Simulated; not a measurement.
# SiS2 (layers cut from the bulk crystal): band gap by G0W0 on PBEsol

How far does one-shot GW move the PBEsol gap of SiS2 (layers cut from the bulk crystal)?

Calculated with an electronic-structure code; PBEsol, then G0W0 on it, plane waves, PAW.

### 1. The structure

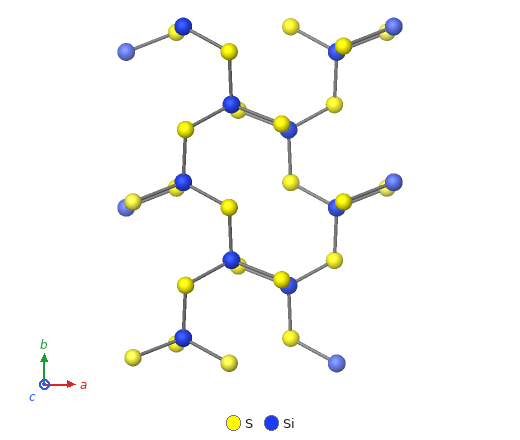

The cell as given, from above (sulfur yellow, silicon blue). 1×2×1 cells are drawn. Some periodic images of atoms are drawn too.

The cell holds 12 atoms: 8 S and 4 Si. Its edges and angles: a = 7.947 Å, b = 5.880 Å, c = 33.200 Å, α = 90.0°, β = 90.0°, γ = 90.0°. It derives from SiS2. Vacuum lies along c.

The start is a generated structure, not a measured one. The Coulomb interaction is cut off across the vacuum.

### 2. Relaxing the structure

Gaps follow bond lengths, so the structure is brought to rest first.

This step: DFT, PBEsol-D3(BJ), plane waves, PAW; PAW set soft_1.

Input file input.yaml:

```yaml
crystal:
  lattice:
    - [7.94685621, 0.0, 0.0]
    - [0.0, 5.8795711752, 0.0]
    - [0.0, 0.0, 33.2]
  atoms:
    - { symbol: S, position: [0.64643501, 0.01583565, 0.4545304978] }
    - { symbol: S, position: [0.85356499, 0.51583565, 0.4545304978] }
    - { symbol: S, position: [0.10322235, 0.98007174, 0.4584499137] }
    - { symbol: S, position: [0.39677765, 0.48007174, 0.4584499137] }
    - { symbol: Si, position: [0.86453094, 0.85404008, 0.4781171884] }
    - { symbol: Si, position: [0.63546906, 0.35404008, 0.4781171884] }
    - { symbol: Si, position: [0.36453094, 0.51722014, 0.5218828116] }
    - { symbol: Si, position: [0.13546906, 0.01722014, 0.5218828116] }
    - { symbol: S, position: [0.89677765, 0.89118848, 0.5415500863] }
    - { symbol: S, position: [0.60322235, 0.39118848, 0.5415500863] }
    - { symbol: S, position: [0.14643501, 0.35542457, 0.5454695022] }
    - { symbol: S, position: [0.35356499, 0.85542457, 0.5454695022] }
  periodic: [true, true, false]
kpoints:
  mp_grid: { grid: [2, 4, 1] }
hamiltonian:
  xc: pbesol
  dispersion: d3bj
  pseudopotentials: { kind: paw, paw: { folder: soft_1 }, xc_functional: pbe }
scf:
  occupations: { method: fermi_dirac, width: 0.02 }
relax:
  f_tol: 0.01
  max_steps: 100
  cell: {}
```

On the command line:

```console
$ dft run input.yaml --threads 4 --pin off --max-ram 17510MiB --backend cpu --events-out ev --progress --plain --runs-dir out
```

Numbers of over 12 decimals in the logs are rounded to 6 here.

Log:

```text
Engine: dft, x86_64-unknown-linux-gnu
Pseudopotentials: kind: paw
Pseudopotential: S, paw, valence charge 6, recommended cutoff 420 eV (normal), soft_1/S.paw
Pseudopotential: Si, paw, valence charge 4, recommended cutoff 420 eV (normal), soft_1/Si.paw
Functional definition: PBEsol
  exchange = pbesol_x
  correlation = pbesol_c
Crystal: 12 atoms, lattice volume = 1551.240 Å³
Basis set: ecut = 420 eV, 30347 PW (Γ), exchange–correlation on 108×80×450 points (8 copies of the dense FFT grid, shifted against one another)
Bands: 44, of which v1, the nominal top of the filled ones, is band 32 counted from 1 (31 counted from 0)
Symmetry: 4 space group operations
Space group: P21/c (ITA 14), of the structure as read, at distance tolerance 1.2e-4 Å
k-points: 6 of 8
Non-local potential: S, projectors of the file, l = 0: 2, l = 1: 2, l = 2: 1
Non-local potential: Si, projectors of the file, l = 0: 2, l = 1: 2, l = 2: 1
PAW form: soft (Blöchl's): semilocal exchange-correlation on the pseudo side does not see the compensation charge
PAW frozen core: S, regenerated for the run's functional, and the local potential with it (the file was generated under x = pbe(κ = 0.804, μ = 0.219515), c = pbe(β = 0.066725))
PAW frozen core: Si, regenerated for the run's functional, and the local potential with it (the file was generated under x = pbe(κ = 0.804, μ = 0.219515), c = pbe(β = 0.066725))
PAW one-centre angular grid: S, 110 points (default); XC on 64 Gauss nodes
PAW one-centre angular grid: Si, 110 points (default); XC on 64 Gauss nodes
Initial density: superposition of atomic densities (neutral atoms: chi_scale 0, normalization atom)
Initial wavefunctions: pseudopotential atomic-orbital guess
Functional: x = pbesol(κ = 0.804, μ = 0.123457), c = pbesol(β = 0.046)
SCF iter   1: F=—  HF=-9576.505910 eV  |F-HF|=—  |Δ(HF+E_count)|=         —  Δρ=1.84e-2  dr2=5.66e0  ethr=3.10e-3  ⟨swp⟩=17.2  Hψ=2403  notcnv=0
preconditioner: auto → Resta (q_TF=auto, 1.604 Å⁻¹)  ε∞=1.5  [insulator: Δε(μ)=3.790 eV  Ē_g=10.376 eV  σ=0.020 eV  W_gap=1.00  n_scr=114 (ndim 8)  ℏωp=7.5 eV  f_vac=0.778  D(μ)=0.00/eV (n_scr^D=0)  ε∞_Penn≈1.5  vacuum switching on, ρ_ref=7.8e-3 e/Å³]
SCF iter   2: F=—  HF=-9574.762715 eV  |F-HF|=—  |Δ(HF+E_count)|=    1.74e0  Δρ=7.64e-3  dr2=5.66e-1  ethr=3.10e-3  ⟨swp⟩=3.0  Hψ=554  notcnv=0  defer=41
SCF iter   3: F=—  HF=-9574.657590 eV  |F-HF|=—  |Δ(HF+E_count)|=   1.05e-1  Δρ=2.17e-3  dr2=5.71e-2  ethr=8.84e-4  ⟨swp⟩=3.2  Hψ=457  notcnv=0  defer=41
SCF iter   4: F=—  HF=-9574.654817 eV  |F-HF|=—  |Δ(HF+E_count)|=   2.77e-3  Δρ=5.53e-4  dr2=1.38e-2  ethr=8.92e-5  ⟨swp⟩=4.7  Hψ=601  notcnv=0  defer=41
SCF iter   5: F=—  HF=-9574.651576 eV  |F-HF|=—  |Δ(HF+E_count)|=   3.24e-3  Δρ=1.17e-4  dr2=1.76e-4  ethr=2.15e-5  ⟨swp⟩=3.2  Hψ=468  notcnv=0  defer=41
SCF iter   6: F=—  HF=-9574.651669 eV  |F-HF|=—  |Δ(HF+E_count)|=   9.23e-5  Δρ=4.18e-5  dr2=2.32e-5  ethr=2.75e-7  ⟨swp⟩=3.2  Hψ=575  notcnv=0  defer=41
SCF iter   7: F=—  HF=-9574.651675 eV  |F-HF|=—  |Δ(HF+E_count)|=   6.49e-6  Δρ=8.91e-6  dr2=1.41e-6  ethr=3.63e-8  ⟨swp⟩=2.8  Hψ=584  notcnv=0  defer=41
SCF iter   8: F=—  HF=-9574.651676 eV  |F-HF|=—  |Δ(HF+E_count)|=   7.82e-7  Δρ=3.36e-6  dr2=3.57e-7  ethr=2.21e-9  ⟨swp⟩=2.7  Hψ=462  notcnv=0  defer=41
SCF iter   9: F=-9574.651676 eV  HF=-9574.651676 eV  |F-HF|=8.51e-9  |Δ(HF+E_count)|=   4.35e-8  Δρ=9.01e-7  dr2=1.20e-8  ethr=1.56e-10  ⟨swp⟩=7.0  Hψ=1311  notcnv=0
SCF 1 converged in 9 iterations: F = -9574.651676 eV  dr2 = 1.20e-8
  greatest PAW one-centre occupation: 0.862 electrons in one spin orbital (limit 2), on the S atom at site 9 (counted from 0), in its partial waves of l = 0
relax step   1: F+E_penalty+E_count = -9574.65167591 eV  Δ(F+E_penalty+E_count) = +0.000e0 eV  max|allowed force component| = 1.261e-1 eV/Å  Δτ_max = 0.0000 Å  P = -0.493 N/m  Ω = 1551.240 Å³  fix = [c, alpha, beta]  reactions: c -0.000 N/m; alpha -0.000 N/m/rad  (9 SCF iters, dr2 threshold 1.00e-7 eV, accepted)
[... from here on, the SCF cycles and remarks between the steps are left out ...]
relax step   2: F+E_penalty+E_count = -9574.70358979 eV  Δ(F+E_penalty+E_count) = -5.191e-2 eV  max|allowed force component| = 8.526e-2 eV/Å  Δτ_max = 0.0518 Å  P = -0.257 N/m  Ω = 1511.030 Å³  energy of the carried Pulay correction = +6.563e-4 eV  fix = [c, alpha, beta]  reactions: c -0.000 N/m; alpha -0.000 N/m/rad  (6 SCF iters, dr2 threshold 9.94e-7 eV, accepted)
relax step   3: F+E_penalty+E_count = -9574.72661397 eV  Δ(F+E_penalty+E_count) = -2.302e-2 eV  max|allowed force component| = 4.878e-2 eV/Å  Δτ_max = 0.0842 Å  P = -0.119 N/m  Ω = 1473.212 Å³  energy of the carried Pulay correction = +1.289e-3 eV  fix = [c, alpha, beta]  reactions: c -0.000 N/m; alpha +0.000 N/m/rad  (7 SCF iters, dr2 threshold 4.54e-7 eV, accepted)
relax step   4: F+E_penalty+E_count = -9574.73090861 eV  Δ(F+E_penalty+E_count) = -4.295e-3 eV  max|allowed force component| = 3.251e-2 eV/Å  Δτ_max = 0.0185 Å  P = -0.081 N/m  Ω = 1470.595 Å³  energy of the carried Pulay correction = +1.334e-3 eV  fix = [c, alpha, beta]  reactions: c -0.000 N/m; alpha +0.000 N/m/rad  (5 SCF iters, dr2 threshold 1.49e-7 eV, accepted)
relax step   5: F+E_penalty+E_count = -9574.73840672 eV  Δ(F+E_penalty+E_count) = -7.498e-3 eV  max|allowed force component| = 1.189e-2 eV/Å  Δτ_max = 0.0507 Å  P = -0.027 N/m  Ω = 1457.125 Å³  energy of the carried Pulay correction = +1.564e-3 eV  fix = [c, alpha, beta]  reactions: c -0.000 N/m; alpha +0.000 N/m/rad  (7 SCF iters, dr2 threshold 6.61e-8 eV, accepted)
relax step   6: F+E_penalty+E_count = -9574.73947277 eV  Δ(F+E_penalty+E_count) = -1.066e-3 eV  max|allowed force component| = 6.090e-3 eV/Å  Δτ_max = 0.0167 Å  P = -0.005 N/m  Ω = 1452.300 Å³  energy of the carried Pulay correction = +1.646e-3 eV  fix = [c, alpha, beta]  reactions: c -0.000 N/m; alpha -0.000 N/m/rad  (7 SCF iters, dr2 threshold 8.84e-9 eV, accepted)
relax step   7: F+E_penalty+E_count = -9574.73956496 eV  Δ(F+E_penalty+E_count) = -9.219e-5 eV  max|allowed force component| = 1.703e-2 eV/Å  Δτ_max = 0.0207 Å  P = -0.021 N/m  Ω = 1446.127 Å³  energy of the carried Pulay correction = +1.753e-3 eV  fix = [c, alpha, beta]  (8 SCF iters, rejected (line search))
relax step   8: F+E_penalty+E_count = -9574.73973255 eV  Δ(F+E_penalty+E_count) = -2.598e-4 eV  max|allowed force component| = 4.024e-3 eV/Å  Δτ_max = 0.0103 Å  P = +0.004 N/m  Ω = 1449.066 Å³  energy of the carried Pulay correction = +1.702e-3 eV  fix = [c, alpha, beta]  reactions: c +0.000 N/m; alpha +0.000 N/m/rad  (8 SCF iters, accepted)
relax step   9: F+E_penalty+E_count = -9574.73824067 eV  Δ(F+E_penalty+E_count) = +1.492e-3 eV  max|allowed force component| = 4.039e-3 eV/Å  Δτ_max = 0.0000 Å  P = +0.004 N/m  Ω = 1449.066 Å³  fix = [c, alpha, beta]  reactions: c +0.000 N/m; alpha +0.000 N/m/rad  stress off target by 5.27e-3 N/m on what of the cell is left free  SCF on the basis re-selected at this cell (its energy is not comparable with the rows above)  (6 SCF iters)
basis re-selected at this cell: Δ(F+E_penalty+E_count) = +1.492e-3 eV, ΔP = -0.001 N/m vs the last step (what re-selecting the basis moved, of the pressure what is left beyond the Pulay correction that the steps carried, after the strain that the cell walked since its last selection, with what the two solves' SCF thresholds leave and, on support functions, any second-order correction that the steps lacked; it is no m [...]
SCF converged after 6 iterations
Free energy (F): -9574.738241 eV
Harris-Foulkes:  -9574.738241 eV  (|F-HF|=1.20e-10)
Internal energy: -9574.738241 eV  (E = F + TS)
E sigma→0 (E₀):  -9574.738241 eV
Fermi energy:    -4.858169 eV
--- Per-component energies (eV) ---
  E_band       = -747.749320
  E_kinetic    = 1017.208951
  E_local      = -57750.549822  (includes V_loc(G=0)·N_el)
  E_nonlocal   = 366.054535
  E_hartree    = 28278.500370
  E_xc         = -928.818255
  E_vxc        = -852.941996  (∫ρ·V_xc dr)
  E_paw        = -6729.410221  (= ΣΔE_a)
  E_vpaw       = -84.522152  (= ΣTr[D̂ρ^β])
  E_aug_tail   = 0.000135  (compensation charges beyond the density's cutoff)
  E_ewald      = 26173.412070
  E_disp       = -1.757842  (pairwise vdW)
  E_core_change = 0.621838  (= ΣΔE_core)
  E_smearing   = -0.000000  (= −TS)
  E_closure    = 0.000000  (closes the sum)
  Σ components = -9574.738241   (vs F -9574.738241, Δ=0.00e0)
--- Forces (eV/Å), atoms counted from 1 ---
  atom   1  S     -0.00180810     0.00017924     0.00159919
  atom   2  S      0.00180810     0.00017924     0.00159919
  atom   3  S      0.00403890     0.00189498    -0.00083988
  atom   4  S     -0.00403890     0.00189498    -0.00083988
  atom   5  Si     0.00026890     0.00041469     0.00046500
  atom   6  Si    -0.00026890     0.00041469     0.00046500
  atom   7  Si     0.00026890    -0.00041469    -0.00046500
  atom   8  Si    -0.00026890    -0.00041469    -0.00046500
  atom   9  S     -0.00403890    -0.00189498     0.00083988
  atom  10  S      0.00403890    -0.00189498     0.00083988
  atom  11  S     -0.00180810    -0.00017924    -0.00159919
  atom  12  S      0.00180810    -0.00017924    -0.00159919
  max |Σ_I F_I| component: 8.67e-19 eV/Å
--- 2D stress c σ (N/m, compression-positive) ---
        0.001856      -0.000000       0.000000
       -0.000000       0.005267      -0.000000
        0.000000      -0.000000       0.000000
  P = ½ c Tr σ = 0.0036 N/m
--- Relaxed structure (8 steps of the walk, 7 accepted, 1 SCFs on fresh bases) ---
  F+E_penalty+E_count = -9574.73824067 eV   max|allowed force component| = 4.039e-3 eV/Å   (the final SCF, on the basis selected at the relaxed cell)
  cell:  # Å, volume = 1449.0657 Å³
    - [7.535106, 0, 0]
    - [0, 5.792428, 0]
    - [0, 0, 33.2]
  atoms:
    - { symbol: S, position: [0.634301, 0.00650792, 0.452105] }
    - { symbol: S, position: [0.865699, 0.506508, 0.452105] }
    - { symbol: S, position: [0.115248, 0.988498, 0.459352] }
    - { symbol: S, position: [0.384752, 0.488498, 0.459352] }
    - { symbol: Si, position: [0.864458, 0.847140, 0.476781] }
    - { symbol: Si, position: [0.635542, 0.347140, 0.476781] }
    - { symbol: Si, position: [0.364458, 0.524120, 0.523219] }
    - { symbol: Si, position: [0.135542, 0.024120, 0.523219] }
    - { symbol: S, position: [0.884752, 0.882762, 0.540648] }
    - { symbol: S, position: [0.615248, 0.382762, 0.540648] }
    - { symbol: S, position: [0.134301, 0.364752, 0.547895] }
    - { symbol: S, position: [0.365699, 0.864752, 0.547895] }
```

Elapsed: 63 s, on 4 threads of Intel Xeon 6975P-C (Granite Rapids), shared host; peak memory 2.1 GiB.

Relaxation path:

```tsv
step	energy less that of the first step (eV)	largest force component (eV/Å)	volume (Å³)
1	0.0000	0.1261	1551.24
2	-0.0519	0.0853	1511.03
3	-0.0749	0.0488	1473.21
4	-0.0792	0.0325	1470.60
5	-0.0867	0.0119	1457.13
6	-0.0878	0.0061	1452.30
7	-0.0879	0.0170	1446.13
8	-0.0881	0.0040	1449.07
9*	-0.0866	0.0040	1449.07
```

Relaxation steps marked * repeat the geometry before them on a plane-wave basis chosen anew for their cell, so energy and pressure can jump there. Relaxation step 7 was tried and not accepted.

The run keeps the 4 symmetry operations that it works with, so distortions that break them were not tested.

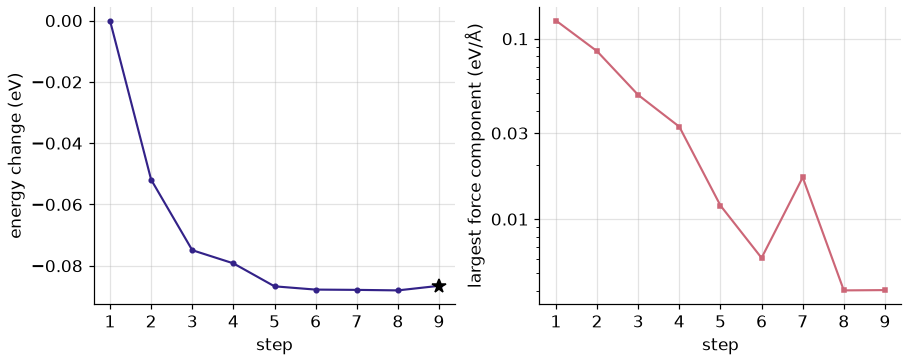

Energy and largest force along the relaxation. Stars mark steps on a basis chosen anew.

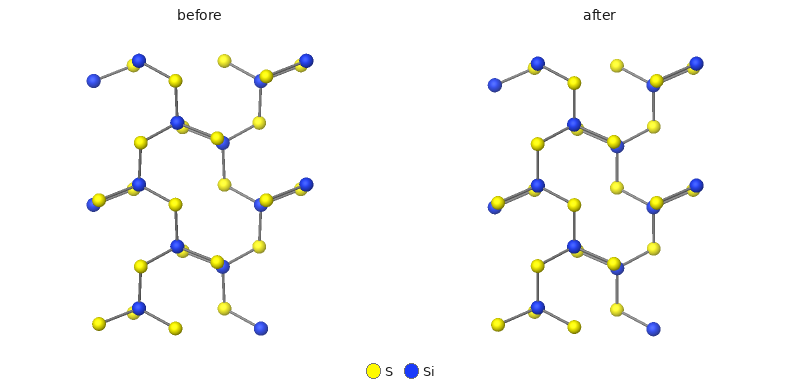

Before and after, at one scale.

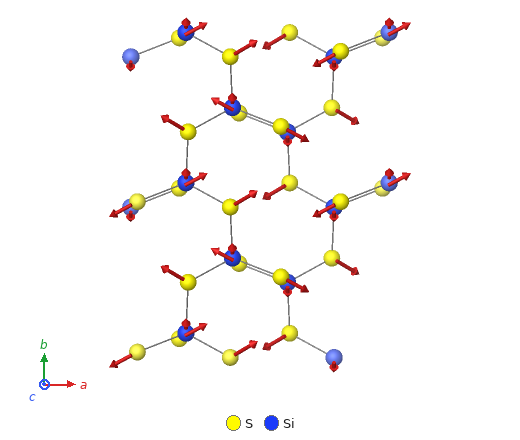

Displacements in the relaxation, exaggerated, measured against the changing cell; the longest in the cell stands for 0.13 Å. 1×2×1 cells are drawn. Some periodic images of atoms are drawn too.

```tsv
cell as run	before	after	change
a (Å)	7.947	7.535	-5.2 %
b (Å)	5.880	5.792	-1.5 %
```

The atoms that moved most (Å, along periodic axes as changes of fractional coordinates times the final cell, across vacuum about the mean position):

```tsv
atom	dx	dy	dz	length
S2	0.091	-0.054	-0.081	0.133
S1	-0.091	-0.054	-0.081	0.133
S11	-0.091	0.054	0.081	0.133
S12	0.091	0.054	0.081	0.133
S4	-0.091	0.049	0.030	0.107
S9	-0.091	-0.049	-0.030	0.107
S10	0.091	-0.049	-0.030	0.107
S3	0.091	0.049	0.030	0.107
```

The relaxed structure:

```cif
data_structure
_symmetry_space_group_name_H-M 'P 1'
_symmetry_Int_Tables_number 1
_cell_length_a 7.5351
_cell_length_b 5.7924
_cell_length_c 33.2000
_cell_angle_alpha 90.000
_cell_angle_beta 90.000
_cell_angle_gamma 90.000
_cell_volume 1449.07
loop_
_atom_site_label
_atom_site_type_symbol
_atom_site_fract_x
_atom_site_fract_y
_atom_site_fract_z
_atom_site_occupancy
S1 S 0.63430 0.00651 0.45210 1
S2 S 0.86570 0.50651 0.45210 1
S3 S 0.11525 0.98850 0.45935 1
S4 S 0.38475 0.48850 0.45935 1
Si5 Si 0.86446 0.84714 0.47678 1
Si6 Si 0.63554 0.34714 0.47678 1
Si7 Si 0.36446 0.52412 0.52322 1
Si8 Si 0.13554 0.02412 0.52322 1
S9 S 0.88475 0.88276 0.54065 1
S10 S 0.61525 0.38276 0.54065 1
S11 S 0.13430 0.36475 0.54790 1
S12 S 0.36570 0.86475 0.54790 1
```

(Continued in part 2 of 3.)

[Paths, hosts, dates, memory and timing lines, banners, echoed tables and standing remarks are left out of the program output.]

[Logs are printed without paths, hosts, clocks, repeated set-up lines and the standing remarks that a program may print on its own settings, such as how far it seeks lower states.]

[Runs of the session that timed out or met a known fault of the program may be left out.]

[Cells called generated may have been cut or substituted from an entry of the Crystallography Open Database or the Materials Project.]

[Hosts, paths, dates, database ids (printed as entryN), source tags and the programs' standing remarks are cut or masked in the printed files.]
